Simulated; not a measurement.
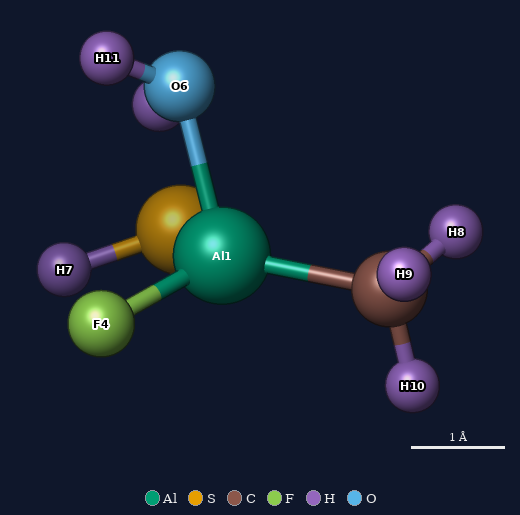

*The starting structure (ball-and-stick view, seen at a tilt; atoms are numbered from 1 in the order of the input). Sticks mark near contacts.*

Bond lengths as drawn: Al–C 1.94 Å, Al–F 1.68 Å, Al–O 1.89 Å, Al–S 2.33 Å, C–H 1.09 to 1.10 Å, H–O 0.96 to 1.02 Å and H–S 1.35 Å.

**Run report: CH6AlFOS, geometry relaxation (part 1 of 2)**

System: CH6AlFOS.
Method: RKS PBE0-D4/def2-TZVP.

The geometry is a transition state displaced along its imaginary mode. The reaction was set up to form Al1–O6 and S2–H5 and to break Al1–S2 and H5–O6 (atoms counted from 1 in the order of the input); sticks are drawn by distance alone. Figures and captions count atoms from 1; the log counts them from 0 in places.

Input:
```yaml
crystal:
  periodic: [false, false, false]
  atoms:
    - {symbol: Al, position_ang: [-0.198830, 0.016231, 0.354884]}
    - {symbol: S, position_ang: [1.098036, 1.929531, 0.083657]}
    - {symbol: C, position_ang: [-1.511562, -0.430587, -0.995696]}
    - {symbol: F, position_ang: [-0.505363, -0.231869, 1.985079]}
    - {symbol: H, position_ang: [1.817410, 0.207029, 0.105380]}
    - {symbol: O, position_ang: [1.503207, -0.766258, 0.079736]}
    - {symbol: H, position_ang: [1.245300, 2.056978, 1.415358]}
    - {symbol: H, position_ang: [-1.117761, -0.274556, -2.004366]}
    - {symbol: H, position_ang: [-1.867224, -1.468387, -0.927400]}
    - {symbol: H, position_ang: [-2.386753, 0.223438, -0.885292]}
    - {symbol: H, position_ang: [1.923540, -1.261550, 0.788660]}
basis:
  gaussian: {orbitals: def2-TZVP}
hamiltonian: {xc: pbe0, dispersion: d4}
relax: {f_tol: 0.005, max_steps: 200}
```

Hardware: 8 threads of Intel Xeon, 63 GiB of memory available, shared host.

Command:
```bash
dft run in.yaml --threads 8 --pin off --events-out ev --progress --plain --max-ram 19148MiB
```

The program's output:
```
Functional definition: PBE0
  name "PBE0"
  cite "Adamo & Barone, J. Chem. Phys. 110, 6158 (1999) doi:10.1063/1.478522"
  cite "Perdew, Burke & Ernzerhof, Phys. Rev. Lett. 77, 3865 (1996) doi:10.1103/PhysRevLett.77.3865"
  parent pbe
  parameter a = 0.25
  parameter kappa = 0.804
  parameter beta = 0.06672455060314922
  exchange = (1 - a)*pbe_x(kappa = kappa, mu = beta*pi^2/3) + a*exact_x
  correlation = pbe_c(beta = beta)
1301 factors; their error is unknown
mean field evaluation 1: about -23315.1482 eV, gradient 7.6e1 eV
mean field evaluation 2: about -23307.7615 eV, gradient 9.9e1 eV
mean field evaluation 4: about -23325.4693 eV, gradient 3.8e0 eV
mean field evaluation 8: about -23325.4969 eV, gradient 8.4e-2 eV
mean field evaluation 16: about -23325.5408 eV, gradient 5.1e-5 eV
mean field -23325.54076126 eV, -857.1978123570 hartree, gradient 5.1e-5 eV, S^2 0.000000; 0 other end points of the search recorded, 0 dependent functions left out
the calculation of the forces begins
reference -23325.54079292 eV, -857.1978135206 hartree; 29, 29 occupied and 174, 174 virtual orbitals, 1301 factors
relax step   1: F+E_penalty+E_count = -23325.73075884 eV  Δ(F+E_penalty+E_count) = +0.000e0 eV  max|allowed force component| = 8.792e-1 eV/Å  Δτ_max = 0.0000 Å  (27 SCF iters, accepted)
these checks for a lower state are left out or cut short: starts, cluster_reference, orbital_swaps, neighbouring_geometries, increment
1301 factors; their error is unknown
mean field -23325.65222652 eV, -857.2019086297 hartree, gradient 2.1e-5 eV, S^2 0.000000; 0 other end points of the search recorded, 0 dependent functions left out
[... from here on the field's lines of each further geometry are left out, up to the last ...]
relax step   2: F+E_penalty+E_count = -23325.84150887 eV  Δ(F+E_penalty+E_count) = -1.108e-1 eV  max|allowed force component| = 8.715e-1 eV/Å  Δτ_max = 0.1517 Å  (30 SCF iters, accepted)
relax step   3: F+E_penalty+E_count = -23325.88455768 eV  Δ(F+E_penalty+E_count) = -4.305e-2 eV  max|allowed force component| = 1.334e0 eV/Å  Δτ_max = 0.0881 Å  (30 SCF iters, accepted)
relax step   4: F+E_penalty+E_count = -23325.97314398 eV  Δ(F+E_penalty+E_count) = -8.859e-2 eV  max|allowed force component| = 3.498e-1 eV/Å  Δτ_max = 0.1874 Å  (30 SCF iters, accepted)
relax step   5: F+E_penalty+E_count = -23325.98866711 eV  Δ(F+E_penalty+E_count) = -1.552e-2 eV  max|allowed force component| = 1.825e-1 eV/Å  Δτ_max = 0.1318 Å  (29 SCF iters, accepted)
relax step   6: F+E_penalty+E_count = -23325.99592714 eV  Δ(F+E_penalty+E_count) = -7.260e-3 eV  max|allowed force component| = 3.037e-1 eV/Å  Δτ_max = 0.1153 Å  (30 SCF iters, accepted)
relax step   7: F+E_penalty+E_count = -23325.98252381 eV  Δ(F+E_penalty+E_count) = +1.340e-2 eV  max|allowed force component| = 4.403e-1 eV/Å  Δτ_max = 0.0772 Å  (30 SCF iters, rejected (line search))
relax step   8: F+E_penalty+E_count = -23326.00031067 eV  Δ(F+E_penalty+E_count) = -4.384e-3 eV  max|allowed force component| = 9.263e-2 eV/Å  Δτ_max = 0.0352 Å  (31 SCF iters, accepted)
relax step   9: F+E_penalty+E_count = -23326.00072990 eV  Δ(F+E_penalty+E_count) = -4.192e-4 eV  max|allowed force component| = 6.247e-2 eV/Å  Δτ_max = 0.0170 Å  (32 SCF iters, accepted)
relax step  10: F+E_penalty+E_count = -23326.00096005 eV  Δ(F+E_penalty+E_count) = -2.302e-4 eV  max|allowed force component| = 3.407e-2 eV/Å  Δτ_max = 0.0205 Å  (31 SCF iters, accepted)
relax step  11: F+E_penalty+E_count = -23326.00104078 eV  Δ(F+E_penalty+E_count) = -8.073e-5 eV  max|allowed force component| = 1.474e-2 eV/Å  Δτ_max = 0.0128 Å  (31 SCF iters, accepted)
relax step  12: F+E_penalty+E_count = -23326.00106442 eV  Δ(F+E_penalty+E_count) = -2.363e-5 eV  max|allowed force component| = 9.142e-3 eV/Å  Δτ_max = 0.0074 Å  (32 SCF iters, accepted)
the calculation of the forces begins
reference -23325.81269979 eV, -857.2078059134 hartree; 29, 29 occupied and 174, 174 virtual orbitals, 1301 factors
relax step  13: F+E_penalty+E_count = -23326.00108617 eV  Δ(F+E_penalty+E_count) = -2.175e-5 eV  max|allowed force component| = 4.557e-3 eV/Å  Δτ_max = 0.0027 Å  (33 SCF iters, accepted)
```

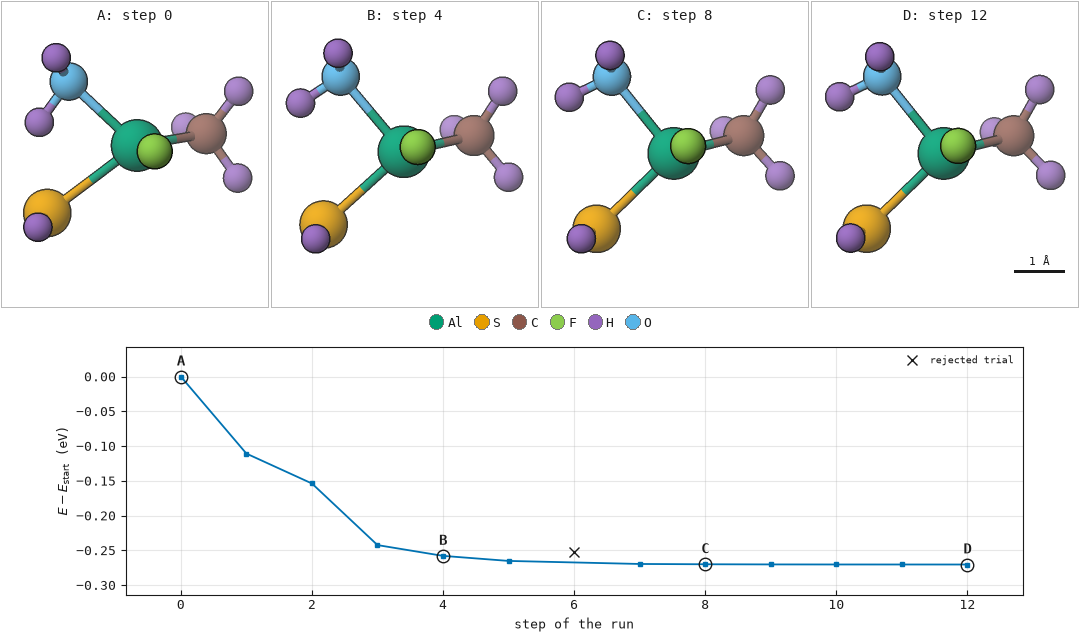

*Frames of the relaxation (ball-and-stick view, seen at a tilt) above the curves, on which the letters mark them (the first geometry is step 0 here and step 1 in the log).*

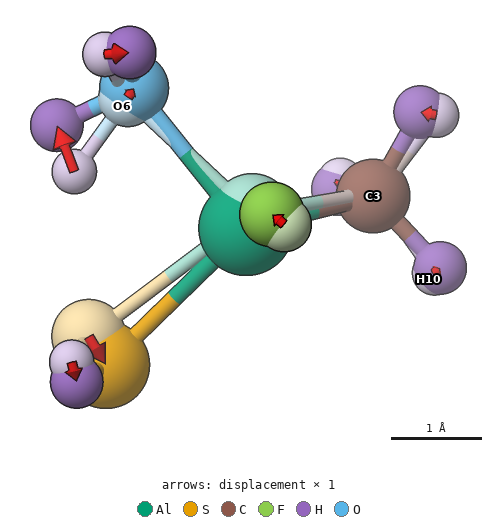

*Start (faint) and end (solid) with the displacements as red arrows, at true length (ball-and-stick view, seen at a tilt). The two geometries are laid on each other by the best rigid fit.*

H5 moves most after the best rigid fit: 0.55 Å. By element the largest moves are H 0.55 Å, S 0.37 Å, Al 0.18 Å, F 0.17 Å, O 0.12 Å, C 0.07 Å. Distances before and after: Al1–O6 1.893 → 1.995 Å, Al1–S2 2.327 → 2.235 Å, H5–O6 1.023 → 0.971 Å, O6–H11 0.962 → 0.966 Å. Among the angles that change: Al1–O6–H5 83.1° → 103.0°, S2–Al1–O6 79.7° → 95.2°, F4–Al1–O6 104.1° → 93.3°. After 12 geometry steps the energy has fallen by 0.270 eV. The largest force component goes from 0.88 to 0.0046 eV/Å. The line search rejected the trial step at point 6 (counted from 0) and went back. (Atoms are counted from 1 in the order of the input.)

```
1301 factors; their error is unknown
mean field -23325.81266782 eV, -857.2078047387 hartree, gradient 1.5e-5 eV, S^2 0.000000; 1 other end points of the search recorded, 0 dependent functions left out
the calculation of the forces begins
reference -23325.81269979 eV, -857.2078059134 hartree; 29, 29 occupied and 174, 174 virtual orbitals, 1301 factors
Total energy: -23326.00111814 eV, -857.2147301601 hartree
Atom 0 at    -0.186671     0.191524     0.352178 Å, force     0.000280    -0.000053    -0.004557 eV/Å
Atom 1 at     0.815968     2.174268     0.110297 Å, force     0.000394     0.001118     0.001027 eV/Å
Atom 2 at    -1.473697    -0.379462    -0.979783 Å, force     0.000971    -0.001474     0.001389 eV/Å
Atom 3 at    -0.348706    -0.292860     1.946974 Å, force    -0.001353    -0.000032     0.004126 eV/Å
Atom 4 at     2.155683    -0.204870    -0.036510 Å, force    -0.002029    -0.001068    -0.000421 eV/Å
Atom 5 at     1.470722    -0.883585     0.073851 Å, force     0.003656     0.001575    -0.003131 eV/Å
Atom 6 at     1.119953     2.252984     1.417533 Å, force    -0.001010    -0.000190    -0.001524 eV/Å
Atom 7 at    -1.119183    -0.174911    -1.994475 Å, force    -0.000270     0.001420     0.000514 eV/Å
Atom 8 at    -1.680119    -1.451536    -0.910629 Å, force    -0.000027     0.001693    -0.000492 eV/Å
Atom 9 at    -2.426282     0.144332    -0.859763 Å, force    -0.000500    -0.000619     0.000002 eV/Å
Atom 10 at     1.672333    -1.375884     0.880326 Å, force    -0.000111    -0.002369     0.003067 eV/Å
Dipole moment:     0.622851    -0.486720    -0.013816 e Å
```

Trajectory as extended XYZ (Å, eV, eV/Å), 13 frames, from step=1 to step=13:
```
11
Properties=species:S:1:pos:R:3:forces:R:3 step=1 energy=-23325.73076
Al   -0.1988    0.0162    0.3549   -0.4204   0.3084   0.2996
S     1.0980    1.9295    0.0837   -0.4228   0.6428   0.0840
C    -1.5116   -0.4306   -0.9957   -0.1243  -0.0295   0.0269
F    -0.5054   -0.2319    1.9851    0.1037  -0.0199  -0.3038
H     1.8174    0.2070    0.1054    0.6711   0.0317  -0.1672
O     1.5032   -0.7663    0.0797    0.0688  -0.8792   0.0117
H     1.2453    2.0570    1.4154   -0.0386   0.0365  -0.0337
H    -1.1178   -0.2746   -2.0044   -0.0060  -0.0206   0.0105
H    -1.8672   -1.4684   -0.9274    0.0871   0.1846   0.0094
H    -2.3868    0.2234   -0.8853    0.0802  -0.1010  -0.0277
H     1.9235   -1.2615    0.7887    0.0012  -0.1539   0.0903
11
Properties=species:S:1:pos:R:3:forces:R:3 step=2 energy=-23325.84151
Al   -0.1772    0.0380    0.3566   -0.3417   0.3475   0.2258
S     1.0559    1.9843    0.0867   -0.2641  -0.0238   0.0707
C    -1.4962   -0.4073   -0.9863   -0.0446  -0.0211   0.0019
F    -0.4703   -0.2472    1.9789    0.0739  -0.0095  -0.1662
H     1.8836    0.1228    0.0407    0.1055  -0.8715   0.1335
O     1.4960   -0.8418    0.0814    0.3743   0.5585  -0.2115
H     1.1332    2.1590    1.4208    0.0371  -0.0358  -0.0868
H    -1.1129   -0.2513   -1.9987   -0.0042  -0.0072   0.0000
H    -1.8308   -1.4472   -0.9104    0.0262   0.0395  -0.0043
H    -2.3818    0.2276   -0.8722    0.0448  -0.0330  -0.0112
H     1.9005   -1.3370    0.8025   -0.0073   0.0564   0.0481
11
Properties=species:S:1:pos:R:3:forces:R:3 step=3 energy=-23325.88456
Al   -0.1864    0.0821    0.3598   -0.1910   0.2256   0.0676
S     0.9939    2.0304    0.0740   -0.0907  -0.1126   0.2135
C    -1.4922   -0.3992   -0.9833   -0.0301  -0.0177   0.0002
F    -0.4592   -0.2600    1.9721    0.0579   0.0109  -0.0707
H     1.9548    0.0899    0.0808   -0.4425  -1.3340  -0.0245
O     1.4881   -0.8429    0.0756    0.7647   1.0932   0.0460
H     1.1580    2.1801    1.4060   -0.0169  -0.0006  -0.1464
H    -1.1163   -0.2346   -1.9969    0.0021   0.0062   0.0009
H    -1.7840   -1.4505   -0.9033   -0.0023  -0.0028  -0.0061
H    -2.4018    0.1990   -0.8706    0.0201  -0.0130  -0.0110
H     1.8450   -1.3943    0.7860   -0.0712   0.1446  -0.0695
```

The PBE0-D4/def2-TZVP run behind this (11 atoms in its input) needed 16 s of wall time on 8 threads of Intel Xeon 6975P-C. The machine was shared, and the program was a development build.
